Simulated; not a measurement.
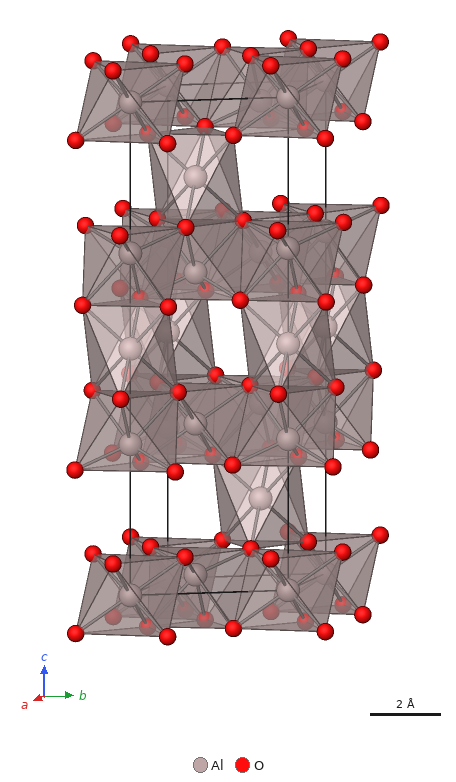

*The structure as given in the input (polyhedral view of the cell 3 times as large as that of the calculation, set on its symmetry axes, seen slightly off an axis; polyhedra are completed across the faces of the cell). An atom can appear more than once, as a periodic image.*

# Al2O3: single-point calculation

Al2O3 (R-3, 10 atoms in the cell), computed with DFT LDA, scalar-relativistic, plane waves, PAW, PAW set soft_1, no spin polarisation.

The structure derives from a Materials Project entry. Figures and captions count atoms from 1; the log counts them from 0 in places.

Output
```
Warning: [file] the record states the generating functional pbe (its physics header spells it `PBE`), which answers neither for hamiltonian.xc's functional nor for the lda family's — results may be inconsistent (PPs are generated against a specific XC)
Warning: [file] the record states the generating functional pbe (its physics header spells it `PBE`), which answers neither for hamiltonian.xc's functional nor for the lda family's — results may be inconsistent (PPs are generated against a specific XC)
Engine: dft, aarch64-unknown-linux-gnu
Pseudopotentials: kind: paw
Pseudopotential: Al, paw, valence charge 3, recommended cutoff 420 eV (normal), [file]
Pseudopotential: O, paw, valence charge 6, recommended cutoff 420 eV (normal), [file]
Functional definition: SPW92
  exchange = slater_x
  correlation = pw_c
Crystal: 10 atoms, lattice volume = 94.328 Å³
Basis set: ecut = 520 eV, 2531 PW (Γ)
Bands: 34, of which v1, the nominal top of the filled ones, is band 24 counted from 1 (23 counted from 0)
Symmetry: 6 space group operations
Space group: R-3 (ITA 148), of the structure as read, at distance tolerance 4.6e-5 Å
k-points: 40 of 216
Non-local potential: Al, projectors of the file, l = 0: 2, l = 1: 2, l = 2: 1
Non-local potential: O, projectors of the file, l = 0: 2, l = 1: 2, l = 2: 1
PAW form: soft (Blöchl's): semilocal exchange-correlation on the pseudo side does not see the compensation charge
PAW frozen core: Al, regenerated for the run's functional, and the local potential with it (the file was generated under x = pbe(κ = 0.804, μ = 0.2195149727645171), c = pbe(β = 0.06672455060314922))
PAW frozen core: O, regenerated for the run's functional, and the local potential with it (the file was generated under x = pbe(κ = 0.804, μ = 0.2195149727645171), c = pbe(β = 0.06672455060314922))
PAW one-centre angular grid: Al, 110 points (default); XC on 64 Gauss nodes
PAW one-centre angular grid: O, 110 points (default); XC on 64 Gauss nodes
Initial density: superposition of atomic densities (chi_scale 0.1, normalization cell, long waves kept (reshape's long-wave potential 0.02 eV rms))
Initial wavefunctions: pseudopotential atomic-orbital guess
Functional: x = slater, c = lda
SCF iter   1: F=—  HF=-5401.858792 eV  |F-HF|=—  |Δ(HF+E_count)|=         —  Δρ=1.08e-1  dr2=1.10e1  ethr=3.10e-3  ⟨swp⟩=7.3  Hψ=6893  notcnv=0  defer=12
preconditioner: auto → Resta (q_TF=auto, 2.438 Å⁻¹)  ε∞=3.3  [insulator: Δε(μ)=6.254 eV  Ē_g=17.317 eV  σ=0.050 eV  W_gap=1.00  n_scr=20 (ndim 8)  ℏωp=26.5 eV  f_vac=0.000  D(μ)=0.00/eV (n_scr^D=0)  ε∞_Penn≈3.3]
SCF iter   2: F=—  HF=-5398.723451 eV  |F-HF|=—  |Δ(HF+E_count)|=    3.14e0  Δρ=4.01e-2  dr2=8.95e-1  ethr=3.10e-3  ⟨swp⟩=3.0  Hψ=3148  notcnv=0  defer=134
SCF iter   3: F=—  HF=-5398.465132 eV  |F-HF|=—  |Δ(HF+E_count)|=   2.58e-1  Δρ=1.87e-2  dr2=2.37e-1  ethr=1.87e-3  ⟨swp⟩=2.0  Hψ=1492  notcnv=0  defer=134
SCF iter   4: F=—  HF=-5398.391421 eV  |F-HF|=—  |Δ(HF+E_count)|=   7.37e-2  Δρ=1.69e-3  dr2=2.26e-3  ethr=4.95e-4  ⟨swp⟩=3.1  Hψ=2217  notcnv=0  defer=134
SCF iter   5: F=—  HF=-5398.391682 eV  |F-HF|=—  |Δ(HF+E_count)|=   2.61e-4  Δρ=4.32e-4  dr2=1.51e-4  ethr=4.71e-6  ⟨swp⟩=2.7  Hψ=2226  notcnv=0  defer=134
SCF iter   6: F=—  HF=-5398.391683 eV  |F-HF|=—  |Δ(HF+E_count)|=   1.49e-6  Δρ=1.09e-4  dr2=9.47e-6  ethr=3.16e-7  ⟨swp⟩=2.0  Hψ=1946  notcnv=0  defer=134
SCF iter   7: F=—  HF=-5398.391669 eV  |F-HF|=—  |Δ(HF+E_count)|=   1.42e-5  Δρ=2.26e-5  dr2=4.43e-7  ethr=1.97e-8  ⟨swp⟩=2.5  Hψ=2305  notcnv=0  defer=134
SCF iter   8: F=-5398.391669 eV  HF=-5398.391669 eV  |F-HF|=3.61e-10  |Δ(HF+E_count)|=   6.17e-8  Δρ=1.79e-6  dr2=1.99e-9  ethr=2.08e-10  ⟨swp⟩=17.9  Hψ=10702  notcnv=0
SCF 1 converged in 8 iterations: F = -5398.391669 eV  dr2 = 1.99e-9
  greatest PAW one-centre occupation: 0.852 electrons in one spin orbital (limit 2), on the O atom at site 9 (counted from 0), in its partial waves of l = 0
SCF converged after 8 iterations
Free energy (F): -5398.391669 eV
Harris-Foulkes:  -5398.391669 eV  (|F-HF|=3.61e-10)
Internal energy: -5398.391669 eV  (E = F + TS)
E sigma→0 (E₀):  -5398.391669 eV
Fermi energy:    8.631350 eV
--- Per-component energies (eV) ---
  E_band       = -9.342433
  E_kinetic    = 1121.749117
  E_local      = -2197.831032  (includes V_loc(G=0)·N_el)
  E_nonlocal   = 364.586530
  E_hartree    = 828.931037
  E_xc         = -579.825920
  E_vxc        = -671.548437  (∫ρ·V_xc dr)
  E_paw        = -2693.193432  (= ΣΔE_a)
  E_vpaw       = -284.161600  (= ΣTr[D̂ρ^β])
  E_aug_tail   = 0.001334  (compensation charges beyond the density's cutoff)
  E_ewald      = -2243.613699
  E_core_change = 0.804395  (= ΣΔE_core)
  E_smearing   = -0.000000  (= −TS)
  E_closure    = 0.000000  (closes the sum)
  Σ components = -5398.391669   (vs F -5398.391669, Δ=0.00e0)
--- Forces (eV/Å), atoms counted from 1 ---
  atom   1  Al     0.00000000     0.00000000     0.00000000
  atom   2  Al     0.00000000    -0.00000000    -0.00000000
  atom   3  Al    -0.00000000    -0.00000000    -0.44296929
  atom   4  Al     0.00000000     0.00000000     0.44296929
  atom   5  O      0.16579968    -0.03470008    -0.81524774
  atom   6  O      0.11295099     0.12623669     0.81524774
  atom   7  O      0.05284869    -0.16093677     0.81524774
  atom   8  O     -0.05284869     0.16093677    -0.81524774
  atom   9  O     -0.11295099    -0.12623669    -0.81524774
  atom  10  O     -0.16579968     0.03470008     0.81524774
  max |Σ_I F_I| component: 1.11e-16 eV/Å
--- Stress (GPa, compression-positive) ---
       -5.543051      -0.000000      -0.000000
        0.000000      -5.543051      -0.000000
       -0.000000      -0.000000     -30.827358
  P = ⅓ Tr σ = -13.9712 GPa (-139.712 kbar)
--- Band table (eV; the first three rows and the last of 40) ---
  k-point 0: bands = ["-12.7026", "-10.7144", "-10.0485", "-10.0485", "-10.0353", "-10.0353", "-0.7295", "0.7049", "1.0784", "1.0784", "1.3496", "1.6756", "1.6756", "2.8491", "3.1460", "4.4078", "4.4078", "4.7185", "4.7185", "5.4092", "5.4332", "5.4332", "6.0953", "6.0953", "11.1670", "14.7962", "15.8458", "16.2185", "16.2185", "17.0237", "17.4482", "17.4482", "17.8328", "18.0560"]
  k-point 1: bands = ["-12.5663", "-10.6885", "-10.3058", "-10.2034", "-9.9830", "-9.9446", "-0.6131", "0.4863", "0.8272", "0.9624", "1.4900", "2.0535", "2.1277", "3.2250", "3.5843", "4.0346", "4.3287", "4.6796", "4.7901", "4.9422", "5.2596", "5.4753", "5.7238", "6.0304", "11.7632", "15.1842", "15.1948", "15.8740", "16.4324", "16.9256", "17.1565", "17.8372", "18.0148", "18.3123"]
  k-point 2: bands = ["-12.1831", "-10.9458", "-10.4384", "-10.3437", "-10.0328", "-9.9626", "-0.3379", "0.1087", "0.9643", "1.0972", "1.5379", "2.4580", "3.0286", "3.3994", "3.7003", "3.8479", "4.1974", "4.2839", "4.7380", "4.8295", "4.9601", "5.3087", "5.5177", "5.8164", "12.9731", "14.6582", "15.1213", "15.4521", "16.4330", "16.6300", "17.1717", "17.6900", "17.8524", "18.4428"]
  k-point 39: bands = ["-12.3980", "-11.1958", "-10.1021", "-10.1021", "-9.9913", "-9.9913", "0.2353", "0.6828", "1.5474", "1.5474", "1.7025", "1.7025", "1.9349", "2.6530", "2.8985", "3.7672", "3.8950", "3.8950", "4.4389", "4.4389", "5.4661", "5.4661", "6.0509", "6.0509", "13.5497", "13.9433", "15.2711", "17.1038", "17.2220", "17.2220", "17.2474", "17.4742", "17.6341", "17.6341"]
```

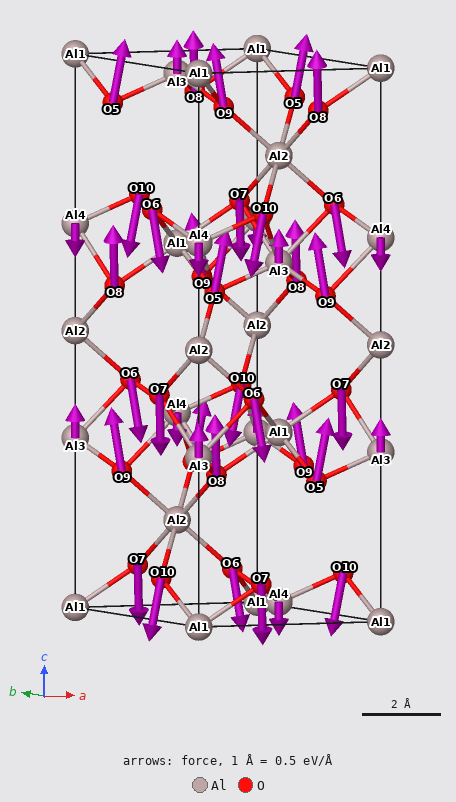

*Forces on the atoms as pink arrows (ball-and-stick view of the cell 3 times as large as that of the calculation, set on its symmetry axes, seen at an oblique angle; atoms are numbered from 1 in the order of the input).*

The largest act on all 6 O atoms (0.83 eV/Å); Al3, Al4 (0.44 eV/Å). The geometry is not a stationary point of this energy.

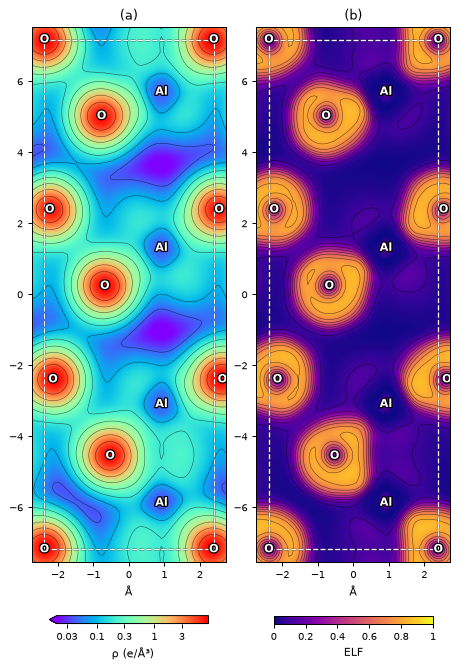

*(a) valence charge density (pseudo); (b) electron localisation function on the (100) plane of the conventional cell.*

Atoms in the plane: Al and O. Al–O (1.84 Å): ρ at the midpoint is about 0.69 e/Å³; the ELF is about 0.80 at the midpoint. Al–O (1.94 Å): the density is about 0.55 e/Å³ at the midpoint; the ELF is about 0.80 at the midpoint. Al–O (2.07 Å): ρ is about 0.44 e/Å³ halfway; the ELF is about 0.70 at the midpoint. Away from the nuclei the density in this plane falls to 0.02 e/Å³ at its lowest. The fields are those of the smooth PAW valence density.

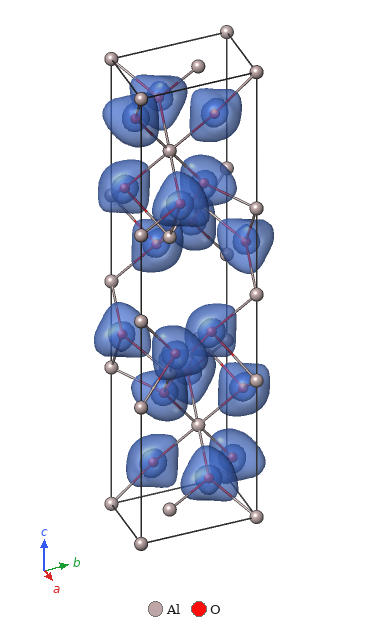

*Isosurface of the electron localisation function at 0.75 (blue), seen slightly off an axis. Only the valence region is drawn (cores and ρ < 0.01 e/Å³ removed). Sticks mark near contacts. The outline is the cell set on symmetry axes.*

Along the contacts the grid gives the following. Al–O (1.84 Å): the ELF is about 0.80 at the midpoint. Al–O (1.94 Å): the ELF is about 0.80 at the midpoint.

This output came from the following input.

Input
```yaml
crystal:
  lattice:
    - [2.3854043343, 1.3772138346, 4.7855]
    - [-2.3854043343, 1.3772138346, 4.7855]
    - [0.0, -2.754427669, 4.7855]
  atoms:
    - { symbol: Al, position: [0.0, 0.0, 0.0] }
    - { symbol: Al, position: [0.5, 0.5, 0.5] }
    - { symbol: Al, position: [0.6935566717, 0.6935566717, 0.6935566717] }
    - { symbol: Al, position: [0.3064433283, 0.3064433283, 0.3064433283] }
    - { symbol: O, position: [0.3954650873, 0.1087328696, 0.7208154607] }
    - { symbol: O, position: [0.8912671304, 0.2791845393, 0.6045349127] }
    - { symbol: O, position: [0.2791845393, 0.6045349127, 0.8912671304] }
    - { symbol: O, position: [0.7208154607, 0.3954650873, 0.1087328696] }
    - { symbol: O, position: [0.1087328696, 0.7208154607, 0.3954650873] }
    - { symbol: O, position: [0.6045349127, 0.8912671304, 0.2791845393] }
basis:
  ecutwfc: 520.0
kpoints:
  mp_grid: { grid: [6, 6, 6] }
hamiltonian:
  xc: lda
  pseudopotentials: { kind: paw, paw: { folder: soft_1 } }
scf:
  occupations: { method: gaussian, width: 0.05 }
output:
  forces: true
  stress: true
  eigenvalues: true
  write_density: true
  write_potential: true
  elf: true
  volumetric_format: npy
```

Launched with:
```bash
dft run input.yaml --threads 2 --pin off --max-ram 4096MiB --backend cpu --events-out ev --progress --plain --runs-dir out
```

Results in brief

| quantity | value |
| --- | --- |
| outcome | converged |
| space group (tolerance 0.01 Å) | R-3 (148) |
| electrons treated | 48 |
| free energy | −5398.3917 eV |
| Fermi energy | 8.631 eV |
| gap on the k-point mesh | 5.07 eV |
| pressure | −13.97 GPa |
| largest force (length of the vector) | 0.833 eV/Å |
| hardware | 2 threads of Arm Neoverse N1, 98 GiB of memory available, shared host |
| wall time | 13 s (CPU time 25 s) |
| peak memory | 0.44 GiB |

Remarks

Warnings of the run: the PAW datasets were made with another functional.
